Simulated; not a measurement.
Single-point calculation of Bi2Te2Se

The run: single-point calculation of Bi2Te2Se (5 atoms in the cell). Method and program: DFT, r2SCAN, plane waves, PAW, no spin polarisation.

The structure derives from a Materials Project entry. The geometry comes from this level: r2SCAN.

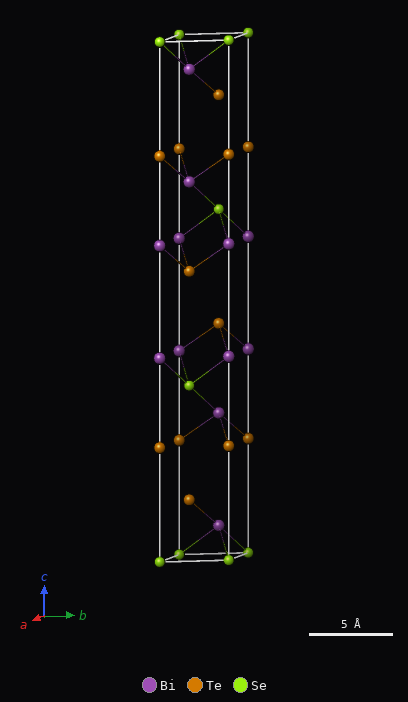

**Figure 1.** The structure as given in the input (ball-and-stick view of the cell 3 times as large as that of the calculation, set on its symmetry axes, seen slightly off an axis).

Input
```yaml
crystal:
  lattice:
    - [2.1626507978, 1.2486070202, 10.5954947173]
    - [-2.1626507978, 1.2486070202, 10.5954947173]
    - [0.0, -2.4972140405, 10.5954947173]
  atoms:
    - { symbol: Bi, position: [0.6081876668, 0.6081876668, 0.6081876668] }
    - { symbol: Bi, position: [0.3918123332, 0.3918123332, 0.3918123332] }
    - { symbol: Te, position: [0.2197648608, 0.2197648608, 0.2197648608] }
    - { symbol: Te, position: [0.7802351392, 0.7802351392, 0.7802351392] }
    - { symbol: Se, position: [0.0, 0.0, 0.0] }
kpoints:
  mp_grid: { grid: [8, 8, 8] }
  band_path:
    path:
      - [0.0, 0.0, 0.0]
      - [0.5, 0.5, 0.5]
      - [0.8240753199, 0.1759246801, 0.5]
      - [0.5, -0.1759246801, 0.1759246801]
      - [0.5, 0.0, 0.0]
      - [0.3379623401, -0.3379623401, 0.0]
      - [0.6620376599, 0.0, 0.3379623401]
      - [0.5, 0.0, 0.5]
    npoints: 1
hamiltonian:
  xc: r2scan
scf:
  occupations: { method: fixed }
  n_extra_bands: 5
output:
  forces: true
  stress: true
  eigenvalues: true
  write_density: true
  write_potential: true
  elf: true
  volumetric_format: npy
```

Hardware: 4 threads of Intel Xeon @ 2.50GHz (Skylake/Cascade Lake), 192 GiB of memory available, shared host.

Launched with:
```bash
dft run input.yaml --threads 4 --pin off --max-ram 9216MiB --backend cpu --events-out ev --progress --plain --runs-dir out
```

Output
```
basis.fft_grid_basis auto: the FFT boxes are laid along the combinations [[1, -1, 0], [0, 1, 0], [0, -1, 1]] of the cell's own vectors, 4.325, 10.886 and 4.325 Å long. The dense box has 32×80×32 points. Along the cell's own vectors, as sized, it would have 80×80×80, 6.25 times as many. Of the 12 symmetry operations that the crystal satisfies within crystal.symmetry.tolerance (time reversal apart; of a slab, those that keep its plane) the dense box along the cell's own vectors carries 12, and the one as laid loses 8 of those. basis.fft_grid_basis: typed keeps the cell's own vectors: state it where this run's energies or levels are differenced outside the engine with another run's, or held beside a run that keeps those vectors. Those combinations have planes normal to reciprocal vector 3, as the cell's own vectors have. Each planar average written beside output.write_density, output.write_potential has a row for each plane of the box: 32. The volumetric files lie along those combinations, not along the cell's own vectors: a cube or XSF file states them, and fields.json those of NumPy files.
scf.n_extra_bands = 5 over 39 filled bands (N_el = 78.0): the run solves 44 bands
Engine: dft, x86_64-unknown-linux-gnu
Pseudopotentials: kind: paw
Pseudopotential: Bi, paw, valence charge 15, recommended cutoff 500 eV (meta_gga), Bi.paw
Pseudopotential: Te, paw, valence charge 16, recommended cutoff 500 eV (meta_gga), Te.paw
Pseudopotential: Se, paw, valence charge 16, recommended cutoff 500 eV (meta_gga), Se.paw
Functional definition: r2SCAN
  parameter k0 = 0.174
  parameter k1 = 0.065
  parameter a1 = 4.9479
  exchange = r2scan_x(k0 = k0, k1 = k1, a1 = a1)
  correlation = r2scan_c
Crystal: 5 atoms, lattice volume = 171.666 Å³
Basis set: ecut = 500 eV, 4341 PW (Γ), FFT grids on a1−a2, a2, −a2+a3, exchange–correlation on 128×320×128 points (64 copies of the dense FFT grid, shifted against one another)
Bands: 44, of which v1, the nominal top of the filled ones, is band 39 counted from 1 (38 counted from 0)
Symmetry: 12 space group operations
Space group: R-3m (ITA 166), of the structure as read, at distance tolerance 5.6e-5 Å
k-points: 65 of 512
Non-local potential: Bi, projectors of the file, l = 0: 2, l = 1: 2, l = 2: 2, l = 3: 2
Non-local potential: Te, projectors of the file, l = 0: 2, l = 1: 2, l = 2: 2, l = 3: 2
Non-local potential: Se, projectors of the file, l = 0: 2, l = 1: 2, l = 2: 3, l = 3: 1
PAW form: soft (Blöchl's): semilocal exchange-correlation on the pseudo side does not see the compensation charge
PAW frozen core: Bi, regenerated for the run's functional (the file was generated under x = pbe(κ = 0.804, μ = 0.2195149727645171), c = pbe(β = 0.06672455060314922))
PAW frozen core: Te, regenerated for the run's functional (the file was generated under x = pbe(κ = 0.804, μ = 0.2195149727645171), c = pbe(β = 0.06672455060314922))
PAW frozen core: Se, regenerated for the run's functional (the file was generated under x = pbe(κ = 0.804, μ = 0.2195149727645171), c = pbe(β = 0.06672455060314922))
PAW one-centre angular grid: Bi, 590 points (default); XC on 160 Gauss nodes
PAW one-centre angular grid: Te, 590 points (default); XC on 160 Gauss nodes
PAW one-centre angular grid: Se, 590 points (default); XC on 160 Gauss nodes
Initial density: superposition of atomic densities (neutral atoms: chi_scale 0, normalization atom), corrected by the library's trained network
Initial wavefunctions: pseudopotential atomic-orbital guess
Functional: x = r2scan, c = r2scan; τ floored in thin density (d = 2e-4 eV/Å³)
SCF iter   1: F=—  HF=-44291.585425 eV  |F-HF|=—  |Δ(HF+E_count)|=         —  Δρ=3.70e-3  dr2=3.33e-2  dr2_τ=8.42e-3  ethr=1.77e-3  ⟨swp⟩=5.1  Hψ=9898  notcnv=0  defer=151
preconditioner: auto → Resta (q_TF=auto, 2.392 Å⁻¹)  ε∞=4.4  [insulator: Δε(μ)=0.727 eV  Ē_g=8.173 eV  n_scr=44 (ndim 8)  ℏωp=15.0 eV  f_vac=0.052  ε∞_Penn≈4.4]
SCF iter   2: F=—  HF=-44291.596369 eV  |F-HF|=—  |Δ(HF+E_count)|=   1.09e-2  Δρ=1.96e-3  dr2=7.96e-3  dr2_τ=2.44e-4  ethr=4.26e-5  ⟨swp⟩=2.8  Hψ=6129  notcnv=0  defer=193
SCF iter   3: F=—  HF=-44291.597090 eV  |F-HF|=—  |Δ(HF+E_count)|=   7.21e-4  Δρ=6.63e-4  dr2=1.45e-3  dr2_τ=4.40e-5  ethr=1.02e-5  ⟨swp⟩=4.0  Hψ=5561  notcnv=0  defer=190
SCF iter   4: F=—  HF=-44291.597148 eV  |F-HF|=—  |Δ(HF+E_count)|=   5.76e-5  Δρ=2.85e-4  dr2=1.90e-4  dr2_τ=3.51e-6  ethr=1.86e-6  ⟨swp⟩=2.0  Hψ=3670  notcnv=0  defer=190
SCF iter   5: F=—  HF=-44291.597192 eV  |F-HF|=—  |Δ(HF+E_count)|=   4.42e-5  Δρ=9.67e-5  dr2=2.84e-5  dr2_τ=2.79e-7  ethr=2.43e-7  ⟨swp⟩=2.0  Hψ=3624  notcnv=0  defer=114
SCF iter   6: F=—  HF=-44291.597260 eV  |F-HF|=—  |Δ(HF+E_count)|=   6.86e-5  Δρ=2.78e-5  dr2=1.46e-6  dr2_τ=3.20e-8  ethr=3.64e-8  ⟨swp⟩=2.0  Hψ=3379  notcnv=0  defer=69
SCF iter   7: F=-44291.597261 eV  HF=-44291.597261 eV  |F-HF|=4.86e-8  |Δ(HF+E_count)|=   9.71e-7  Δρ=6.42e-6  dr2=9.32e-8  dr2_τ=4.26e-9  ethr=1.28e-10  ⟨swp⟩=15.9  Hψ=27734  notcnv=0
SCF 1 converged in 7 iterations: F = -44291.597261 eV  dr2 = 9.32e-8
  greatest PAW one-centre occupation: 1.000 electrons in one spin orbital (limit 2), on the Se atom at site 4 (counted from 0), in its partial waves of l = 2
NSCF: frozen V_eff on 8 k-points
SCF converged after 7 iterations
Free energy (F): -44291.597261 eV
Harris-Foulkes:  -44291.597261 eV  (|F-HF|=4.86e-8)
Internal energy: -44291.597261 eV  (E = F + TS)
E sigma→0 (E₀):  -44291.597261 eV
Fermi energy:    7.780423 eV
--- Per-component energies (eV) ---
  E_band       = -1238.176103
  E_kinetic    = 1077.926808
  E_local      = -9064.959325  (includes V_loc(G=0)·N_el)
  E_nonlocal   = -90.310269
  E_hartree    = 4303.822016
  E_xc         = -610.648999
  E_vxc        = -641.957640  (∫ρ·V_xc dr)
  E_paw        = -32674.342559  (= ΣΔE_a)
  E_vpaw       = -1166.853794  (= ΣTr[D̂ρ^β])
  E_aug_tail   = -0.000828  (compensation charges beyond the density's cutoff)
  E_vtau       = 40.341162  (kinetic-family band-sum trace: ∫τ·v_τ [+ j·A + Jᵃ·Aᵃ] dr)
  E_ewald      = -7233.640139
  E_core_change = 0.556035  (= ΣΔE_core)
  E_smearing   = -0.000000  (= −TS)
  E_closure    = 0.000000  (closes the sum)
  Σ components = -44291.597261   (vs F -44291.597261, Δ=0.00e0)
--- Forces (eV/Å), atoms counted from 1 ---
  atom   1  Bi     0.00000000     0.00000000    -0.00737702
  atom   2  Bi     0.00000000    -0.00000000     0.00737702
  atom   3  Te     0.00000000    -0.00000000     0.00248872
  atom   4  Te     0.00000000     0.00000000    -0.00248872
  atom   5  Se     0.00000000     0.00000000     0.00000000
  max |Σ_I F_I| component: 8.67e-19 eV/Å
--- Stress (GPa, compression-positive) ---
        0.028774       0.000000       0.000000
        0.000000       0.028774       0.000000
        0.000000       0.000000       0.009604
  P = ⅓ Tr σ = 0.0224 GPa (0.224 kbar)
--- Band table (eV; the first three rows and the last of 65) ---
  k-point 0: bands = ["-40.0335", "-40.0316", "-40.0316", "-40.0176", "-40.0176", "-29.2864", "-29.2864", "-29.2860", "-29.2860", "-29.2753", "-29.2753", "-29.2749", "-29.2749", "-29.2694", "-29.2691", "-15.9146", "-15.9146", "-15.9122", "-15.9122", "-15.9032", "-15.9015", "-15.8997", "-15.8997", "-15.8958", "-15.8958", "-6.2695", "-5.0548", "-4.1730", "-1.0789", "-0.5899", "5.9275", "5.9275", "5.9529", "6.0077", "6.6528", "6.6528", "7.0549", "7.0549", "7.7804", "8.5129", "9.2990", "9.2990", "10.2258", "10.4963"]
  k-point 1: bands = ["-40.0335", "-40.0316", "-40.0316", "-40.0176", "-40.0176", "-29.2863", "-29.2861", "-29.2860", "-29.2857", "-29.2754", "-29.2753", "-29.2749", "-29.2748", "-29.2692", "-29.2690", "-15.9162", "-15.9133", "-15.9124", "-15.9099", "-15.9023", "-15.9015", "-15.9001", "-15.8996", "-15.8969", "-15.8957", "-6.1415", "-4.9196", "-4.0928", "-1.1580", "-0.7619", "5.0481", "5.3206", "5.6094", "5.9174", "6.5533", "6.7007", "6.9264", "6.9801", "7.3445", "9.2587", "9.6832", "9.8459", "10.2409", "10.5952"]
  k-point 2: bands = ["-40.0335", "-40.0316", "-40.0316", "-40.0176", "-40.0176", "-29.2863", "-29.2860", "-29.2856", "-29.2852", "-29.2755", "-29.2754", "-29.2751", "-29.2748", "-29.2689", "-29.2687", "-15.9209", "-15.9168", "-15.9078", "-15.9054", "-15.9049", "-15.9010", "-15.8995", "-15.8975", "-15.8953", "-15.8951", "-5.7787", "-4.5356", "-3.8887", "-1.5196", "-1.1829", "3.9717", "4.7391", "4.9276", "5.0994", "6.0320", "6.3107", "6.7838", "6.9241", "7.3907", "9.1865", "10.0414", "10.3011", "10.7743", "11.0600"]
  k-point 64: bands = ["-40.0335", "-40.0316", "-40.0316", "-40.0176", "-40.0176", "-29.2864", "-29.2864", "-29.2860", "-29.2860", "-29.2753", "-29.2753", "-29.2749", "-29.2749", "-29.2694", "-29.2691", "-15.9146", "-15.9146", "-15.9122", "-15.9122", "-15.9032", "-15.9015", "-15.8997", "-15.8997", "-15.8958", "-15.8958", "-6.2553", "-5.1443", "-4.0344", "-1.4278", "-0.2654", "5.4441", "5.9230", "5.9230", "6.7349", "6.7349", "6.7419", "6.9484", "6.9484", "7.3013", "8.8180", "9.4535", "9.4535", "10.1464", "10.3311"]
```

File rho_z.tsv
```
# z_ang	rho[e/angstrom^3]
# format = dft-planar-average/11
# lattice	2.162650798	1.248607020	10.595494717
# lattice	-2.162650798	1.248607020	10.595494717
# lattice	0.000000000	-2.497214041	10.595494717
# sites	5
# site	83	0.000000000	-0.000000000	19.332147632
# site	83	0.000000000	-0.000000000	12.454336520
# site	52	0.000000000	-0.000000000	6.985552265
# site	52	0.000000000	-0.000000000	24.800931887
# site	34	0.000000000	0.000000000	0.000000000
0.000000	5.569343e-1
0.340181	5.253347e-1
0.680362	4.583819e-1
1.020544	4.077038e-1
1.360725	3.987980e-1
1.700906	4.231699e-1
2.041087	4.603701e-1
2.381268	4.920675e-1
2.721449	5.056556e-1
3.061631	4.979843e-1
3.401812	4.756504e-1
3.741993	4.490250e-1
4.082174	4.275450e-1
4.422355	4.174594e-1
4.762536	4.179913e-1
5.102718	4.222179e-1
5.442899	4.242062e-1
5.783080	4.222179e-1
6.123261	4.179913e-1
6.463442	4.174594e-1
6.803623	4.275450e-1
7.143805	4.490250e-1
7.483986	4.756504e-1
7.824167	4.979843e-1
8.164348	5.056556e-1
8.504529	4.920675e-1
8.844710	4.603701e-1
9.184892	4.231699e-1
9.525073	3.987980e-1
9.865254	4.077038e-1
10.205435	4.583819e-1
10.545616	5.253347e-1
```

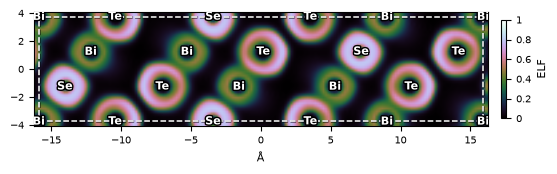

**Figure 2.** Electron localisation function on the (110) plane of the conventional cell. Atoms in the plane: Bi, Te and Se. Bi–Te (3.05 Å): the ELF peaks at about 0.70 in the valence shell of Te, 1.3 Å from its nucleus, and drops to about 0.35 between the two atoms. Bi–Se (3.11 Å): the ELF peaks at about 0.80 in the valence shell of Se, 0.9 Å from its nucleus, and drops to about 0.30 between the two atoms. The strong features right at Bi lie inside the PAW spheres (semicore, d or f shells) and say nothing about bonding. Core electrons are frozen (PAW), so the fields are smoothed inside the atomic spheres.

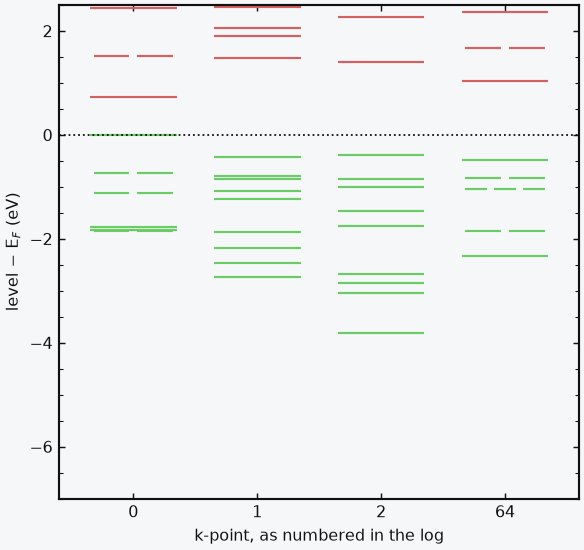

**Figure 3.** Kohn–Sham levels near the Fermi level (dotted) at the few k-points that the log prints; levels within 0.02 eV of each other stand side by side. Among these points the highest filled and lowest empty levels are 0.73 eV apart, which is the gap on the mesh.

Summary

| quantity | value |
| --- | --- |
| outcome | converged |
| space group (tolerance 0.01 Å) | R-3m (166) |
| electrons treated | 78 |
| free energy | −44291.5973 eV |
| Fermi energy | 7.780 eV |
| gap on the k-point mesh | 0.73 eV |
| pressure | 0.02 GPa |
| largest force (length of the vector) | 0.007 eV/Å |
| wall time | 56 s (CPU time 3.3 min) |
| peak memory | 1.2 GiB |

Remarks

Spin–orbit coupling is left out, which matters for Bi.
